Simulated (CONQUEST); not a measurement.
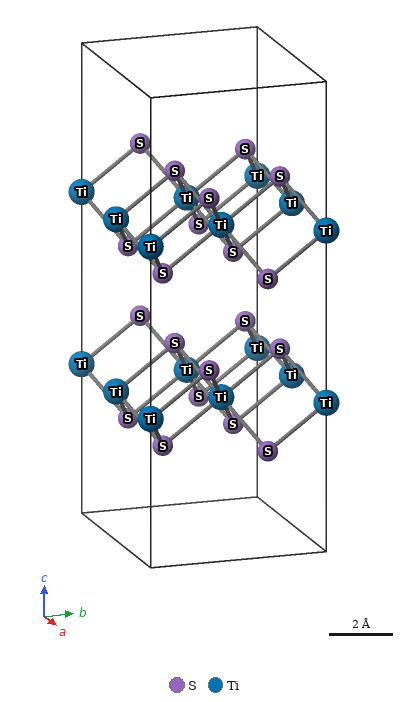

*The input geometry (ball-and-stick view of the 2 × 1 repeat of the cell, with the vacuum cut short, seen slightly off an axis).*

## Run report: TiS2, density-of-states run

- system: TiS2 (slab, 12 atoms in the cell)
- method: Kohn-Sham DFT of a periodic cell, revPBE with D2, PseudoDojo NC PBE, no spin polarisation (CONQUEST 1.3)

The structure derives from an entry of the Crystallography Open Database. It belongs to a series of runs on one base structure; here: the (0 0 1) slab of TiS2, cut from the database cell, not relaxed.

The input:
```
IO.Title TiS2
IO.Coordinates coords.dat
IO.FractionalAtomicCoords F
IO.Iprint 2
IO.Iprint_init 1
General.NumberOfSpecies 2
General.PseudopotentialType hamann
General.FunctionalType 102
General.DifferentFunctional T
General.DFT_D2 T
AtomMove.TypeOfRun static
AtomMove.FullStress T
Grid.GridCutoff 120
DM.SolutionMethod diagon
Diag.MPMesh T
Diag.GammaCentred T
Diag.MPMeshX 5
Diag.MPMeshY 3
Diag.MPMeshZ 1
Diag.kT 0.00183747
minE.SCTolerance 1e-6
SC.MaxIters 100
IO.AtomChargeOutput T
SC.KerkerPreCondition T
SC.KerkerFactor 0.3
SC.LinearMixingFactor 0.3
IO.writeDOS T
IO.write_proj_DOS T
%block ChemicalSpeciesLabel
1 32.070 S
2 47.880 Ti
%endblock
```

Run on 1 thread of AMD EPYC (Zen 3), 189 GiB of memory available, shared host.

Command:
```bash
Conquest, then PostProcessCQ with the Process lines added to Conquest_input
```

The program's output:
```
Simulation cell dimensions:     6.4477 a0 x    11.1678 a0 x    44.4889 a0

      Atomic coordinates (a0)
         Atom         X         Y         Z  Species
            1    0.0000    3.7226   30.3159        1
            2    3.2239    9.3065   30.3159        1
            3    0.0000    0.0000   27.6254        2
            4    3.2239    5.5839   27.6254        2
            5    0.0000    7.4452   24.9349        1
            6    3.2239    1.8613   24.9349        1
            7    0.0000    3.7226   19.5539        1
            8    3.2239    9.3065   19.5539        1
            9    0.0000    0.0000   16.8634        2
           10    3.2239    5.5839   16.8634        2
           11    0.0000    7.4452   14.1729        1
           12    3.2239    1.8613   14.1729        1

         Monkhorst-Pack mesh:   5 x   3 x   1 gamma-centred
        This calculation includes non-local pseudopotentials,
         with a maximum core radius of      8.22691935

    Job title: TiS2
    Job to be run: static calculation

    Ground state search:
      Support functions represented with PAO basis
      1:1 PAO to SF mapping
      Non-spin-polarised electrons
      Solving for the K matrix using diagonalisation
      Using Fermi-Dirac smearing

    Integration grid size:     32 x   60 x  240

    Integration grid spacing:  0.201 a0 x 0.186 a0 x 0.185 a0

    Number of species:  2
    --------------------------------------------------------
    |   #  mass (au)  Charge (e)  SF Rad (a0)  NSF  Label  |
    --------------------------------------------------------
    |   1     32.070       6.000        6.448   13  S      |
    |   2     47.880      12.000        8.463   19  Ti     |
    --------------------------------------------------------
          SCF tolerance:                 0.00000100
          SCF iterations:               100

    The functional used will be GGA revPBE98

           radial cut-off to be used is taken to be max PAO cut-off radius for this species:    6.083497

           greatest ang. mom. for making density from PAOs:  2

           radial cut-off to be used is taken to be max PAO cut-off radius for this species:    8.226919

           greatest ang. mom. for making density from PAOs:  2
    Minimum blocs/proc is     7200. Maximum blocs/proc is     7200
    set_atom_dens: In set_atomic_density, electrons :      96.000000000000
 matrix_size & matrix_size_padH =          180         180

    Screened ion int: energy:    -249.496556175370 Ha

    new_SC_potl: Starting.  Tolerance:  0.10000E-05

    PulayMixSC: Starting Pulay mixing, A_up =  0.300 A_dn =  0.300
    PulayMixSC: Spin non-polarised calculation.
    PulayMixSC: with Kerker preconditioning, q0 =  0.300
          Harris-Foulkes Energy            :      -326.549157386355432 Ha
          GroundState Energy (E-(1/2)TS)   :      -326.549157684746035 Ha
          Free Energy (E-TS)               :      -326.549157983136695 Ha
          DFT Total Energy                 :      -326.071048936162072 Ha
          Total number of electrons        :        95.999999999995183
    PulayMixSC: Pulay iteration     1 residual:              0.30267E-02
          Harris-Foulkes Energy            :      -326.478711011142934 Ha
          GroundState Energy (E-(1/2)TS)   :      -326.478728118478443 Ha
          Free Energy (E-TS)               :      -326.478745225813952 Ha
          DFT Total Energy                 :      -326.292769566148081 Ha
          Total number of electrons        :        96.000027577500148
    PulayMixSC: Pulay iteration     2 residual:              0.20249E-02
          Harris-Foulkes Energy            :      -326.438131595384959 Ha
          GroundState Energy (E-(1/2)TS)   :      -326.439034954827378 Ha
          Free Energy (E-TS)               :      -326.439938314269739 Ha
          DFT Total Energy                 :      -326.392187434916593 Ha
          Total number of electrons        :        96.000079639947302
    PulayMixSC: Pulay iteration     3 residual:              0.95331E-03
          Harris-Foulkes Energy            :      -326.464953233788719 Ha
          GroundState Energy (E-(1/2)TS)   :      -326.464985521773144 Ha
          Free Energy (E-TS)               :      -326.465017809757512 Ha
          DFT Total Energy                 :      -326.319406760955133 Ha
          Total number of electrons        :        96.000060825227052
    PulayMixSC: Pulay iteration     4 residual:              0.16250E-02
          Harris-Foulkes Energy            :      -326.433818085300516 Ha
          GroundState Energy (E-(1/2)TS)   :      -326.434563486443835 Ha
          Free Energy (E-TS)               :      -326.435308887587098 Ha
          DFT Total Energy                 :      -326.430946093914201 Ha
          Total number of electrons        :        96.000099980599799
    PulayMixSC: Pulay iteration     5 residual:              0.15967E-03
          Harris-Foulkes Energy            :      -326.433527191484472 Ha
          GroundState Energy (E-(1/2)TS)   :      -326.434275356337366 Ha
          Free Energy (E-TS)               :      -326.435023521190203 Ha
          DFT Total Energy                 :      -326.431903266893528 Ha
          Total number of electrons        :        96.000089165725072
    PulayMixSC: Pulay iteration     6 residual:              0.91777E-04
          Harris-Foulkes Energy            :      -326.433534271680116 Ha
          GroundState Energy (E-(1/2)TS)   :      -326.434232895492642 Ha
          Free Energy (E-TS)               :      -326.434931519305110 Ha
          DFT Total Energy                 :      -326.432781322957510 Ha
          Total number of electrons        :        96.000085325528957
    PulayMixSC: Pulay iteration     7 residual:              0.73958E-04
          Harris-Foulkes Energy            :      -326.433383888690230 Ha
          GroundState Energy (E-(1/2)TS)   :      -326.434158914199088 Ha
          Free Energy (E-TS)               :      -326.434933939707946 Ha
          DFT Total Energy                 :      -326.431607057045653 Ha
          Total number of electrons        :        96.000095439400170
    PulayMixSC: Pulay iteration     8 residual:              0.11851E-03
          Harris-Foulkes Energy            :      -326.433455335893996 Ha
          GroundState Energy (E-(1/2)TS)   :      -326.434141368633448 Ha
          Free Energy (E-TS)               :      -326.434827401372900 Ha
          DFT Total Energy                 :      -326.433009870973251 Ha
          Total number of electrons        :        96.000092723728500
    PulayMixSC: Pulay iteration     9 residual:              0.60024E-04
          Harris-Foulkes Energy            :      -326.433350861976464 Ha
          GroundState Energy (E-(1/2)TS)   :      -326.434064760179808 Ha
          Free Energy (E-TS)               :      -326.434778658383209 Ha
          DFT Total Energy                 :      -326.433019513815509 Ha
          Total number of electrons        :        96.000094826594790
    PulayMixSC: Pulay iteration    10 residual:              0.23135E-04
          Harris-Foulkes Energy            :      -326.433331422350250 Ha
          GroundState Energy (E-(1/2)TS)   :      -326.434046136695201 Ha
          Free Energy (E-TS)               :      -326.434760851040096 Ha
          DFT Total Energy                 :      -326.433041620632252 Ha
          Total number of electrons        :        96.000093052612698
[... 35 further cycles ...]
    PulayMixSC: Pulay iteration    46 residual:              0.21368E-05
          Harris-Foulkes Energy            :      -326.433175132683914 Ha
          GroundState Energy (E-(1/2)TS)   :      -326.433892592900975 Ha
          Free Energy (E-TS)               :      -326.434610053117979 Ha
          DFT Total Energy                 :      -326.433191839771666 Ha
          Total number of electrons        :        96.000093898233743
    PulayMixSC: Pulay iteration    47 residual:              0.20294E-05
          Harris-Foulkes Energy            :      -326.433175972453171 Ha
          GroundState Energy (E-(1/2)TS)   :      -326.433893522962023 Ha
          Free Energy (E-TS)               :      -326.434611073470933 Ha
          DFT Total Energy                 :      -326.433192490624606 Ha
          Total number of electrons        :        96.000091045684655
    PulayMixSC: Pulay iteration    48 residual:              0.19669E-05
          Harris-Foulkes Energy            :      -326.433175931357539 Ha
          GroundState Energy (E-(1/2)TS)   :      -326.433893529580530 Ha
          Free Energy (E-TS)               :      -326.434611127803464 Ha
          DFT Total Energy                 :      -326.433192458240001 Ha
          Total number of electrons        :        96.000090912826877
    PulayMixSC: Pulay iteration    49 residual:              0.19075E-05
          Harris-Foulkes Energy            :      -326.433177914540522 Ha
          GroundState Energy (E-(1/2)TS)   :      -326.433895462194869 Ha
          Free Energy (E-TS)               :      -326.434613009849272 Ha
          DFT Total Energy                 :      -326.433193605968427 Ha
          Total number of electrons        :        96.000092479473182
    PulayMixSC: Pulay iteration    50 residual:              0.16934E-05
          Harris-Foulkes Energy            :      -326.433180924111809 Ha
          GroundState Energy (E-(1/2)TS)   :      -326.433898551340974 Ha
          Free Energy (E-TS)               :      -326.434616178570195 Ha
          DFT Total Energy                 :      -326.433194525110878 Ha
          Total number of electrons        :        96.000093025872530
    PulayMixSC: Pulay iteration    51 residual:              0.14809E-05
          Harris-Foulkes Energy            :      -326.433181663277026 Ha
          GroundState Energy (E-(1/2)TS)   :      -326.433899373289250 Ha
          Free Energy (E-TS)               :      -326.434617083301532 Ha
          DFT Total Energy                 :      -326.433194509373038 Ha
          Total number of electrons        :        96.000093381505224
    PulayMixSC: Pulay iteration    52 residual:              0.13938E-05
          Harris-Foulkes Energy            :      -326.433182721613093 Ha
          GroundState Energy (E-(1/2)TS)   :      -326.433900522222586 Ha
          Free Energy (E-TS)               :      -326.434618322832080 Ha
          DFT Total Energy                 :      -326.433194439565227 Ha
          Total number of electrons        :        96.000092717638040
    PulayMixSC: Pulay iteration    53 residual:              0.11823E-05
          Harris-Foulkes Energy            :      -326.433184655303876 Ha
          GroundState Energy (E-(1/2)TS)   :      -326.433902417693901 Ha
          Free Energy (E-TS)               :      -326.434620180083925 Ha
          DFT Total Energy                 :      -326.433195383619363 Ha
          Total number of electrons        :        96.000091093492230
    PulayMixSC: Pulay iteration    54 residual:              0.10862E-05
          Harris-Foulkes Energy            :      -326.433185540851753 Ha
          GroundState Energy (E-(1/2)TS)   :      -326.433903295104869 Ha
          Free Energy (E-TS)               :      -326.434621049358043 Ha
          DFT Total Energy                 :      -326.433195168823659 Ha
          Total number of electrons        :        96.000091567399551
    PulayMixSC: Pulay iteration    55 residual:              0.99654E-06
    PulayMixSC: Reached SCF tolerance of  0.99654E-06 after     55 iterations
      | Number of electrons      =        96.000092
      |* band energy as 2Tr[K.H] =       -80.314331235456734 Ha
      |  screened ion-ion energy =      -249.496556175370245 Ha
      |  Ha correction           =         0.664627931210984 Ha
      |  XC correction           =         2.838239577027378 Ha
      | GS Energy as E-(1/2)TS   =      -326.433903295104869 Ha
      | Free Energy as E-TS      =      -326.434621049358043 Ha
      |* Harris-Foulkes energy   =      -326.433185540851753 Ha
      |* DFT total energy        =      -326.433195168823659 Ha
      |  estimated accuracy      =         0.000009627971906 Ha
    get_E_and_F: Change in energy during last step of electronic optimisation: -0.88555E-06

    BIBLIOGRAPHY: Please consider citing the following references in the conquest.bib file

    CONQUEST:         Bowler2002pt, Miyazaki2004, Nakata2020
    Basis:            Bowler2019
    DM:               Bowler:2006xr
    Pseudopotentials: Hamann2013, Bowler2019
    XC functional:    Zhang1998

    Warnings written to file Conquest_warnings; please check
```

File coords.dat:
```
    6.4477466200     0.0000000000     0.0000000000
    0.0000000000    11.1678247386     0.0000000000
    0.0000000000     0.0000000000    44.4888772890
12
  0.0000000000   3.7226082425  30.3159313491 1 T T T
  3.2238733100   9.3065206117  30.3159313491 1 T T T
  0.0000000000   0.0000000000  27.6254337957 2 T T T
  3.2238733100   5.5839123693  27.6254337957 2 T T T
  0.0000000000   7.4452164961  24.9349361979 1 T T T
  3.2238733100   1.8613041268  24.9349361979 1 T T T
  0.0000000000   3.7226082425  19.5539410911 1 T T T
  3.2238733100   9.3065206117  19.5539410911 1 T T T
  0.0000000000   0.0000000000  16.8634434933 2 T T T
  3.2238733100   5.5839123693  16.8634434933 2 T T T
  0.0000000000   7.4452164961  14.1729459399 1 T T T
  3.2238733100   1.8613041268  14.1729459399 1 T T T
```

File PostProcessCQ.log:
```
CONQUEST charge density conversion and STM image simulation

D. R. Bowler (UCL) and A. Nakata (NIMS)

  Creating projected density of states (pDOS); also generating DOS

  Calculating density of states (DOS)
    Reading k-points from eigenvalues file, not setting from input file
    Fermi level:     -0.21782 Ha   (=    -5.927 eV)
  Reading bands between   -0.100E+13Ha and    0.100E+13Ha
  Bands     1 to   180 were written out by CONQUEST
  DOS lower limit set by user:     -0.81780 Ha
  DOS upper limit set by user:      0.18220 Ha
  Sigma set by user:     0.002000 Ha
  Dividing DOS into   301 bins of width     0.003387 Ha
 iDOS_low is    15.999999996799984
  DOS between      -0.826 Ha and Ef integrates to       64.007 electrons
  DOS between      -0.826 Ha and       0.190 Ha integrates to      141.198 electrons

  Calculating projected density of states (DOS)
    Resolving in l
    Producing pDOS for all atoms in cell
  Opening block file: hilbert_make_blk.dat
  Original run on        1 processors
  Results of integrating pDOS between      -0.826 and       0.190 Ha (electrons per atom).
       Atom       Total        l=0        l=1        l=2
          1       6.317      1.902      4.315      0.100
          2       6.317      1.902      4.315      0.100
          3       3.360      0.292      0.691      2.377
          4       3.360      0.292      0.691      2.377
          5       6.324      1.906      4.307      0.111
          6       6.324      1.906      4.307      0.111
          7       6.324      1.906      4.307      0.111
          8       6.324      1.906      4.307      0.111
          9       3.360      0.292      0.691      2.377
         10       3.360      0.292      0.691      2.377
         11       6.317      1.902      4.315      0.100
         12       6.317      1.902      4.315      0.100
  Integrated pDOS:      64.007 electrons
```

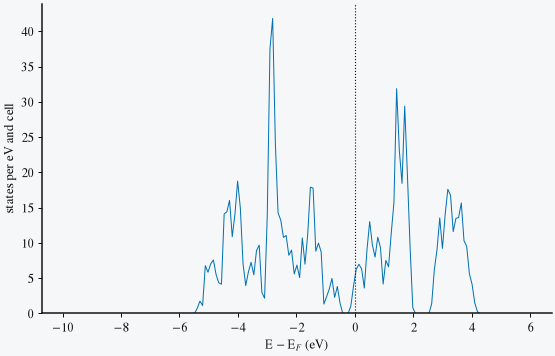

*Density of states from the levels on the mesh of the run, whose fine structure reflects that mesh, with energies from the Fermi level of the run.*

At the top of the window the curve may fall because the computed bands end.

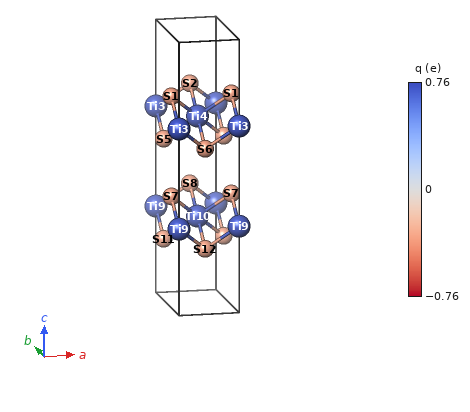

*Mulliken charges, as the colour of each atom (ball-and-stick view of the cell of the calculation, with the vacuum cut short, seen slightly off an axis; atoms are numbered from 1 in the order of the input).*

By element: S −0.37 to −0.36 and Ti +0.72 e.

Results in brief:

```csv
quantity,value
outcome,converged
electrons treated,96
free energy,−8882.7386 eV
Fermi energy of the self-consistent step,−5.927 eV
gap on the k-point mesh,none (metallic)
wall time,9.6 min
peak memory,1.4 GiB
```

Notes:

Further notes kept with the run: read_and_write: Functional in input file differs to pseudopotential but proceeding: 102 101. Points of doubt noted for this run: potential of other functional.
